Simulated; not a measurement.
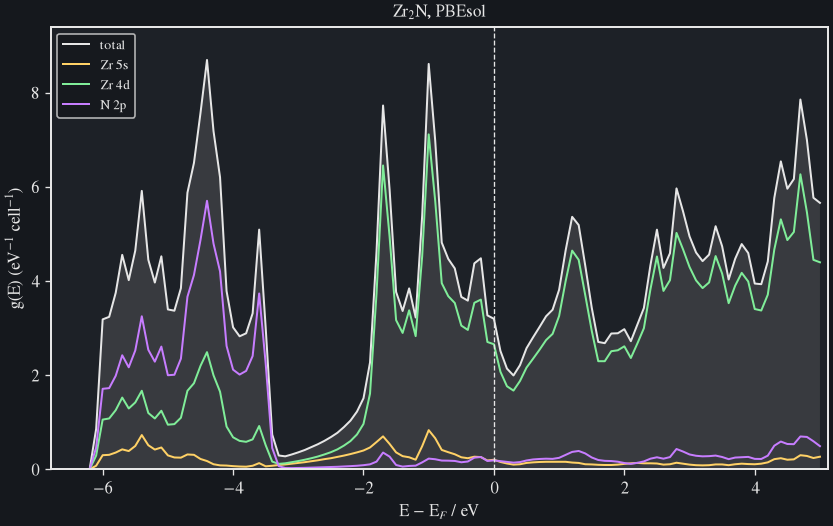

Density of states. Energies are counted from the Fermi level. The partial curves are projected on Löwdin-orthogonalised atomic shells.

System: Zr₂N, space group P4_2/mnm, 6 atoms in the cell.

```
Zr N
1.0
     5.37005    0.00000    0.00000
     0.00000    5.37005    0.00000
     0.00000    0.00000    3.27262
Zr N
4 2
Direct
  0.29625 0.29625 0.00000
  0.70375 0.70375 0.00000
  0.79625 0.20375 0.50000
  0.20375 0.79625 0.50000
  0.00000 0.00000 0.00000
  0.50000 0.50000 0.50000
```

Computed with an electronic-structure code: DFT PBEsol, scalar-relativistic, plane waves, PAW, no spin polarisation, 8×8×10 k mesh, 420 eV cutoff, Gaussian smearing of 0.1 eV.

> Metal or insulator, and how many states lie at the Fermi level?

It is a metal. The density of states at the Fermi level isn't well fixed here: it changes fast, and within 0.3 eV it runs from 2 to 4.5 per eV and cell.

> Which states dominate at the Fermi level?

By projected weight, the states within 0.3 eV of the Fermi level are Zr 4d (85 %).

A run of the PBEsol single point behind this (6 atoms in its input) needed 1.7 min (wall time) on one thread of Arm Neoverse V2, with a peak memory of 0.73 GiB. The host was shared with other jobs. The program was a development build.
